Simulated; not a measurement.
# Li3VO4 (Pmn2_1): the host for defect calculations, part 3 of 3

Aim: the runs on the perfect crystal Li3VO4 (Pmn2_1) that a defect calculation needs first.

Plane-wave PAW DFT, LDA; single point of the host's primitive cell on a dense mesh (the session's first sound run).

So far: Starting point; Primitive cell on a dense mesh; Self-consistent run; Defect free supercell relaxed from its symmetric sites.

## Step 5: Defect free supercell relaxed from displaced atoms

This step: plane-wave PAW DFT, LDA; relaxation of the defect-free supercell from random displacements, a test of the host's stability.

Contents of pristine.rattled/input.yaml:

```yaml
crystal:
  lattice:
    - [-6.1884963874, 5.3281040998, 4.8145778224]
    - [6.1884963874, -5.3281040998, 4.8145778224]
    - [6.1884963874, 5.3281040998, -4.8145778224]
  atoms:
    - { symbol: Li, position: [0.3390208101, 0.1291448811, 0.4573009306] }
    - { symbol: Li, position: [0.3390208101, 0.6291448811, 0.9573009306] }
    - { symbol: Li, position: [0.8390208101, 0.1291448811, 0.9573009306] }
    - { symbol: Li, position: [0.8390208101, 0.6291448811, 0.4573009306] }
    - { symbol: Li, position: [0.4218439505, 0.3817198795, 0.2926990694] }
    - { symbol: Li, position: [0.4218439505, 0.8817198795, 0.7926990694] }
    - { symbol: Li, position: [0.9218439505, 0.3817198795, 0.7926990694] }
    - { symbol: Li, position: [0.9218439505, 0.8817198795, 0.2926990694] }
    - { symbol: Li, position: [0.4218439505, 0.1291448811, 0.040124071] }
    - { symbol: Li, position: [0.4218439505, 0.6291448811, 0.540124071] }
    - { symbol: Li, position: [0.9218439505, 0.1291448811, 0.540124071] }
    - { symbol: Li, position: [0.9218439505, 0.6291448811, 0.040124071] }
    - { symbol: Li, position: [0.3390208101, 0.3817198795, 0.709875929] }
    - { symbol: Li, position: [0.3390208101, 0.8817198795, 0.209875929] }
    - { symbol: Li, position: [0.8390208101, 0.3817198795, 0.209875929] }
    - { symbol: Li, position: [0.8390208101, 0.8817198795, 0.709875929] }
    - { symbol: Li, position: [0.090324451, 0.2556451898, 0.3346792611] }
    - { symbol: Li, position: [0.090324451, 0.7556451898, 0.8346792611] }
    - { symbol: Li, position: [0.590324451, 0.2556451898, 0.8346792611] }
    - { symbol: Li, position: [0.590324451, 0.7556451898, 0.3346792611] }
    - { symbol: Li, position: [0.1709659287, 0.2556451898, 0.9153207389] }
    - { symbol: Li, position: [0.1709659287, 0.7556451898, 0.4153207389] }
    - { symbol: Li, position: [0.6709659287, 0.2556451898, 0.4153207389] }
    - { symbol: Li, position: [0.6709659287, 0.7556451898, 0.9153207389] }
    - { symbol: V, position: [0.0852151253, 0.0007487809, 0.0844663444] }
    - { symbol: V, position: [0.0852151253, 0.5007487809, 0.5844663444] }
    - { symbol: V, position: [0.5852151253, 0.0007487809, 0.5844663444] }
    - { symbol: V, position: [0.5852151253, 0.5007487809, 0.0844663444] }
    - { symbol: V, position: [0.1662824365, 0.0007487809, 0.6655336556] }
    - { symbol: V, position: [0.1662824365, 0.5007487809, 0.1655336556] }
    - { symbol: V, position: [0.6662824365, 0.0007487809, 0.1655336556] }
    - { symbol: V, position: [0.6662824365, 0.5007487809, 0.6655336556] }
    - { symbol: O, position: [0.2160080819, 0.1691663873, 0.2739081917] }
    - { symbol: O, position: [0.2160080819, 0.6691663873, 0.7739081917] }
    - { symbol: O, position: [0.7160080819, 0.1691663873, 0.7739081917] }
    - { symbol: O, position: [0.7160080819, 0.6691663873, 0.2739081917] }
    - { symbol: O, position: [0.4099699369, 0.3243598766, 0.0856100603] }
    - { symbol: O, position: [0.4099699369, 0.8243598766, 0.5856100603] }
    - { symbol: O, position: [0.9099699369, 0.3243598766, 0.5856100603] }
    - { symbol: O, position: [0.9099699369, 0.8243598766, 0.0856100603] }
    - { symbol: O, position: [0.2160080819, 0.4420998901, 0.5468416946] }
    - { symbol: O, position: [0.2160080819, 0.9420998901, 0.0468416946] }
    - { symbol: O, position: [0.7160080819, 0.4420998901, 0.0468416946] }
    - { symbol: O, position: [0.7160080819, 0.9420998901, 0.5468416946] }
    - { symbol: O, position: [0.1452581956, 0.4420998901, 0.9760918083] }
    - { symbol: O, position: [0.1452581956, 0.9420998901, 0.4760918083] }
    - { symbol: O, position: [0.6452581956, 0.4420998901, 0.4760918083] }
    - { symbol: O, position: [0.6452581956, 0.9420998901, 0.9760918083] }
    - { symbol: O, position: [0.1452581956, 0.1691663873, 0.7031583054] }
    - { symbol: O, position: [0.1452581956, 0.6691663873, 0.2031583054] }
    - { symbol: O, position: [0.6452581956, 0.1691663873, 0.2031583054] }
    - { symbol: O, position: [0.6452581956, 0.6691663873, 0.7031583054] }
    - { symbol: O, position: [0.3726574072, 0.0550131146, 0.8176442926] }
    - { symbol: O, position: [0.3726574072, 0.5550131146, 0.3176442926] }
    - { symbol: O, position: [0.8726574072, 0.0550131146, 0.3176442926] }
    - { symbol: O, position: [0.8726574072, 0.5550131146, 0.8176442926] }
    - { symbol: O, position: [0.487368822, 0.0550131146, 0.4323557074] }
    - { symbol: O, position: [0.487368822, 0.5550131146, 0.9323557074] }
    - { symbol: O, position: [0.987368822, 0.0550131146, 0.9323557074] }
    - { symbol: O, position: [0.987368822, 0.5550131146, 0.4323557074] }
    - { symbol: O, position: [0.4887498163, 0.3243598766, 0.6643899397] }
    - { symbol: O, position: [0.4887498163, 0.8243598766, 0.1643899397] }
    - { symbol: O, position: [0.9887498163, 0.3243598766, 0.1643899397] }
    - { symbol: O, position: [0.9887498163, 0.8243598766, 0.6643899397] }
basis:
  ecutwfc: 700
  xc_grid: 2
hamiltonian:
  xc: lda
kpoints:
  mp_grid: { grid: [1, 1, 1] }
scf:
  occupations: { method: fermi_dirac, width: 0.01 }
  max_iter: 80
output:
  forces: true
relax:
  f_tol: 0.01
  max_steps: 120
  random_displacement: { amplitude: 0.08, seed: 57 }
checkpoint:
  write: "../pristine.rattled.run"
  compress: false
  write_wavefunctions: false
  write_every: 100000
```

The run is started by

```console
$ dft run input.yaml --threads 4 --pin off --max-ram 7536MiB --backend cpu --events-out ev --progress --plain --runs-dir out
```

Numbers of over 12 decimals in the logs are rounded to 6 here.

Log:

```text
[...]
Crystal: 64 atoms, lattice volume = 635.003 Å³
Basis set: ecut = 700 eV, 26733 PW (Γ), exchange–correlation on 180×180×180 points (8 copies of the dense FFT grid, shifted against one another)
Bands: 248, of which v1, the nominal top of the filled ones, is band 184 counted from 1 (183 counted from 0)
Symmetry: 1 space group operations
k-points: 1
[...]
SCF iter   1: F=—  HF=-45563.307516 eV  |F-HF|=—  |Δ(HF+E_count)|=         —  Δρ=1.59e-2  dr2=1.46e0  ethr=1.77e-3  ⟨swp⟩=6.0  Hψ=830  notcnv=0  defer=40
[...]
SCF iter  12: F=-45562.842941 eV  HF=-45562.842941 eV  |F-HF|=9.84e-8  |Δ(HF+E_count)|=   8.03e-7  Δρ=5.10e-6  dr2=1.96e-7  ethr=6.79e-10  ⟨swp⟩=2.0  Hψ=720  notcnv=0
SCF 1 converged in 12 iterations: F = -45562.842941 eV  dr2 = 1.96e-7
[...]
relax step   1: F+E_penalty+E_count = -45562.84294102 eV  Δ(F+E_penalty+E_count) = +0.000e0 eV  max|allowed force component| = 5.107e0 eV/Å  Δτ_max = 0.0000 Å  (12 SCF iters, dr2 threshold 2.50e-6 eV, accepted)
[...]
relax step   2: F+E_penalty+E_count = -45565.26162254 eV  Δ(F+E_penalty+E_count) = -2.419e0 eV  max|allowed force component| = 2.187e0 eV/Å  Δτ_max = 0.0634 Å  (8 SCF iters, dr2 threshold 1.00e-4 eV, accepted)
relax step   3: F+E_penalty+E_count = -45566.16071518 eV  Δ(F+E_penalty+E_count) = -8.991e-1 eV  max|allowed force component| = 8.738e-2 eV/Å  Δτ_max = 0.0751 Å  (8 SCF iters, dr2 threshold 1.00e-4 eV, accepted)
relax step   4: F+E_penalty+E_count = -45566.16623057 eV  Δ(F+E_penalty+E_count) = -5.515e-3 eV  max|allowed force component| = 6.304e-3 eV/Å  Δτ_max = 0.0124 Å  (8 SCF iters, dr2 threshold 4.77e-7 eV, accepted)
iter 1 solved again at ethr=3.76e-11 eV; its pass at ethr=3.10e-3 eV (dr2=1.38e-7 eV) is discarded
[...]
SCF iter   3: F=-45566.166231 eV  HF=-45566.166231 eV  |F-HF|=4.95e-10  |Δ(HF+E_count)|=   1.64e-8  Δρ=1.33e-6  dr2=1.37e-8  ethr=2.72e-11  ⟨swp⟩=2.0  Hψ=662  notcnv=0
SCF 5 converged in 3 iterations: F = -45566.166231 eV  dr2 = 1.37e-8
relax step   5: F+E_penalty+E_count = -45566.16623066 eV  Δ(F+E_penalty+E_count) = -8.842e-8 eV  max|allowed force component| = 6.310e-3 eV/Å  Δτ_max = 0.0000 Å  (3 SCF iters, accepted)
SCF converged after 3 iterations
Free energy (F): -45566.166231 eV
[...]
Internal energy: -45566.166231 eV  (E = F + TS)
E sigma→0 (E₀):  -45566.166231 eV
Fermi energy:    5.324483 eV
[...]
--- Forces (eV/Å), atoms counted from 1 ---
  atom   1  Li     0.00020328    -0.00112240    -0.00156574
  atom   2  Li     0.00024722    -0.00122027    -0.00089396
  atom   3  Li    -0.00065570     0.00007265    -0.00267307
  atom   4  Li    -0.00302493    -0.00147813    -0.00162949
  atom   5  Li     0.00023821     0.00185449    -0.00102002
  atom   6  Li     0.00283192     0.00084808    -0.00262131
  atom   7  Li     0.00041655     0.00243180    -0.00202378
  atom   8  Li     0.00240017     0.00047460    -0.00085243
  atom   9  Li    -0.00196563     0.00231425    -0.00231594
  atom  10  Li     0.00019679     0.00047381    -0.00500570
  atom  11  Li    -0.00116955    -0.00047840     0.00210948
  atom  12  Li    -0.00110865     0.00020464     0.00042218
  atom  13  Li    -0.00106168     0.00012741    -0.00284293
  atom  14  Li    -0.00220665    -0.00010168    -0.00016796
  atom  15  Li     0.00331982    -0.00183976    -0.00416031
  atom  16  Li     0.00225181    -0.00001118     0.00087871
  atom  17  Li    -0.00114293    -0.00053008     0.00147304
  atom  18  Li    -0.00027528    -0.00103807     0.00151109
  atom  19  Li    -0.00026086    -0.00211161     0.00142528
  atom  20  Li    -0.00004127    -0.00188519    -0.00016657
  atom  21  Li    -0.00073734    -0.00014977     0.00274550
  atom  22  Li     0.00195001     0.00233945    -0.00139017
  atom  23  Li     0.00052098     0.00221515     0.00092423
  atom  24  Li     0.00012865     0.00152168     0.00281043
  atom  25  V      0.00263634    -0.00171921     0.00227386
  atom  26  V     -0.00240004     0.00088628     0.00142299
  atom  27  V     -0.00287267     0.00360817     0.00448569
  atom  28  V     -0.00292319     0.00432786     0.00195673
  atom  29  V     -0.00211127     0.00060738     0.00423577
  atom  30  V      0.00045579    -0.00466224     0.00123313
  atom  31  V      0.00063712     0.00071405     0.00630975
  atom  32  V     -0.00283101    -0.00451333     0.00498079
  atom  33  O     -0.00271964    -0.00216998     0.00288534
  atom  34  O      0.00373935    -0.00100350    -0.00015304
  atom  35  O      0.00147859     0.00167798     0.00253216
  atom  36  O      0.00154546    -0.00016458     0.00216744
  atom  37  O     -0.00070458    -0.00471235    -0.00047450
  atom  38  O     -0.00220960    -0.00429552    -0.00103174
  atom  39  O      0.00160988    -0.00328156    -0.00030934
  atom  40  O     -0.00211506    -0.00097421    -0.00339043
[...]
atom  53  O      0.00170102    -0.00275900     0.00143254
  atom  54  O     -0.00020301    -0.00138130    -0.00059960
  atom  55  O     -0.00136690     0.00254331     0.00134364
  atom  56  O     -0.00006387     0.00067611    -0.00043160
  atom  57  O      0.00171461    -0.00077538    -0.00423477
  atom  58  O      0.00120900     0.00242783     0.00124752
  atom  59  O     -0.00032309     0.00252732    -0.00050850
  atom  60  O      0.00162442    -0.00138360     0.00107173
  atom  61  O     -0.00003407     0.00198462    -0.00052230
  atom  62  O      0.00032322     0.00358763    -0.00184786
  atom  63  O     -0.00166651     0.00434356     0.00205456
  atom  64  O      0.00078551     0.00063382    -0.00482924
  max |Σ_I F_I| component: 6.25e-6 eV/Å
--- Relaxed structure (5 steps of the walk, 5 accepted, 0 SCFs on fresh bases) ---
  F+E_penalty+E_count = -45566.16623066 eV   max|allowed force component| = 6.310e-3 eV/Å
  atoms:
    - { symbol: Li, position: [0.339537, 0.129645, 0.456966] }
    - { symbol: Li, position: [0.339374, 0.629548, 0.956888] }
    - { symbol: Li, position: [0.839459, 0.129678, 0.956918] }
    - { symbol: Li, position: [0.839491, 0.629718, 0.457045] }
    - { symbol: Li, position: [0.422283, 0.382259, 0.292551] }
    - { symbol: Li, position: [0.422410, 0.882259, 0.792467] }
    - { symbol: Li, position: [0.922321, 0.382297, 0.792435] }
    - { symbol: Li, position: [0.922421, 0.882278, 0.292534] }
    - { symbol: Li, position: [0.422370, 0.129683, 0.039907] }
    - { symbol: Li, position: [0.422484, 0.629769, 0.539810] }
    - { symbol: Li, position: [0.922309, 0.129511, 0.539970] }
    - { symbol: Li, position: [0.922320, 0.629630, 0.039892] }
    - { symbol: Li, position: [0.339524, 0.382420, 0.709559] }
    - { symbol: Li, position: [0.339366, 0.882295, 0.209621] }
    - { symbol: Li, position: [0.839563, 0.382294, 0.209576] }
    - { symbol: Li, position: [0.839354, 0.882112, 0.709620] }
    - { symbol: Li, position: [0.090724, 0.256156, 0.334444] }
    - { symbol: Li, position: [0.090984, 0.756291, 0.834479] }
    - { symbol: Li, position: [0.590925, 0.256226, 0.834573] }
    - { symbol: Li, position: [0.590992, 0.756360, 0.334443] }
    - { symbol: Li, position: [0.171494, 0.256225, 0.915047] }
    - { symbol: Li, position: [0.171450, 0.756204, 0.414949] }
    - { symbol: Li, position: [0.671558, 0.256323, 0.414960] }
    - { symbol: Li, position: [0.671354, 0.756168, 0.915034] }
    - { symbol: V, position: [0.085667, 0.001260, 0.084256] }
    - { symbol: V, position: [0.085691, 0.501220, 0.584205] }
    - { symbol: V, position: [0.585690, 0.001265, 0.584227] }
    - { symbol: V, position: [0.585681, 0.501240, 0.084275] }
    - { symbol: V, position: [0.166794, 0.001320, 0.665277] }
    - { symbol: V, position: [0.166717, 0.501257, 0.165193] }
    - { symbol: V, position: [0.666558, 0.001148, 0.165179] }
    - { symbol: V, position: [0.666663, 0.501195, 0.665264] }
    - { symbol: O, position: [0.216430, 0.169765, 0.273615] }
    - { symbol: O, position: [0.216574, 0.669788, 0.773510] }
    - { symbol: O, position: [0.716466, 0.169812, 0.773521] }
    - { symbol: O, position: [0.716532, 0.669821, 0.273564] }
    - { symbol: O, position: [0.410612, 0.324985, 0.085497] }
    - { symbol: O, position: [0.410551, 0.825014, 0.585367] }
    - { symbol: O, position: [0.910611, 0.324913, 0.585374] }
    - { symbol: O, position: [0.910518, 0.824990, 0.085367] }
    - { symbol: O, position: [0.216562, 0.442834, 0.546436] }
    - { symbol: O, position: [0.216520, 0.942799, 0.046549] }
    - { symbol: O, position: [0.716604, 0.442824, 0.046616] }
    - { symbol: O, position: [0.716556, 0.942724, 0.546628] }
    - { symbol: O, position: [0.145892, 0.442757, 0.975835] }
    - { symbol: O, position: [0.146064, 0.942793, 0.475968] }
    - { symbol: O, position: [0.645917, 0.442788, 0.475924] }
    - { symbol: O, position: [0.645956, 0.942793, 0.975918] }
    - { symbol: O, position: [0.146125, 0.169944, 0.702984] }
    - { symbol: O, position: [0.145907, 0.669789, 0.202935] }
    - { symbol: O, position: [0.645951, 0.169791, 0.202916] }
    - { symbol: O, position: [0.645830, 0.669708, 0.703000] }
    - { symbol: O, position: [0.373133, 0.055509, 0.817398] }
    - { symbol: O, position: [0.373156, 0.555619, 0.317285] }
    - { symbol: O, position: [0.872909, 0.055416, 0.317340] }
    - { symbol: O, position: [0.873130, 0.555605, 0.817342] }
    - { symbol: O, position: [0.488063, 0.055639, 0.432104] }
    - { symbol: O, position: [0.487833, 0.555478, 0.932130] }
    - { symbol: O, position: [0.987903, 0.055572, 0.932134] }
    - { symbol: O, position: [0.987848, 0.555502, 0.432113] }
    - { symbol: O, position: [0.489296, 0.324909, 0.664140] }
    - { symbol: O, position: [0.489069, 0.824885, 0.163963] }
    - { symbol: O, position: [0.989293, 0.324985, 0.164054] }
    - { symbol: O, position: [0.989359, 0.825076, 0.664128] }
```

Elapsed: 12 s, on 4 threads of AMD EPYC 9R45, shared host; peak memory 1.5 GiB.

Step by step:

| step | energy less that of the first step (eV) | largest force component (eV/Å) |
| --- | --- | --- |
| 1 | 0.0000 | 5.1073 |
| 2 | -2.4187 | 2.1871 |
| 3 | -3.3178 | 0.0874 |
| 4 | -3.3233 | 0.0063 |
| 5 | -3.3233 | 0.0063 |

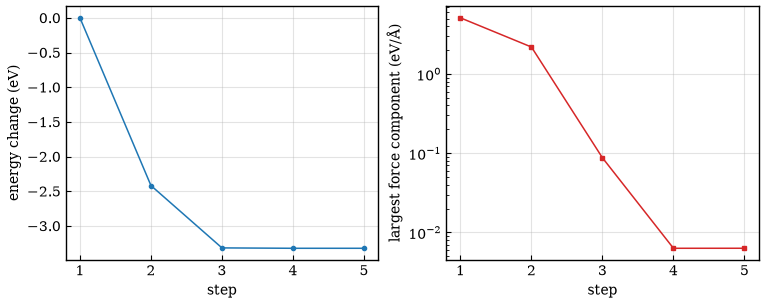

Energy and largest force along the relaxation.

The relaxation ends 52 meV an atom lower than the displaced start, with a largest force component of 0.0063 eV/Å.

## Step 6: Results

```yaml
supercell_relaxed_in_its_symmetry_less_the_displaced_and_relaxed_one: 0.000 eV
energy_an_atom_at_the_zone_centre_alone_less_that_on_the_dense_mesh: 0.001 eV
```

**Reading.** Step 5: The energy fell by 3.323 eV from the randomly displaced start; the atoms end within 0.005 Å of the sites as typed, once the mean shift is taken out. The displaced cell ends within 0.01 eV of the symmetric one relaxed in its symmetry, so no lower structure shows in this supercell. All at zero temperature.

[Logs are printed without paths, hosts, clocks, repeated set-up lines and the standing remarks that a program may print on its own settings, such as how far it seeks lower states.]

[Hosts, paths, dates, database ids (printed as entryN), source tags and the programs' standing remarks are cut or masked in the printed files.]

[Runs of the host that timed out are not shown.]

[For some hosts the program warned that the k-mesh of the response run may be too coarse for force constants and the static dielectric constant; such warnings are not always shown.]
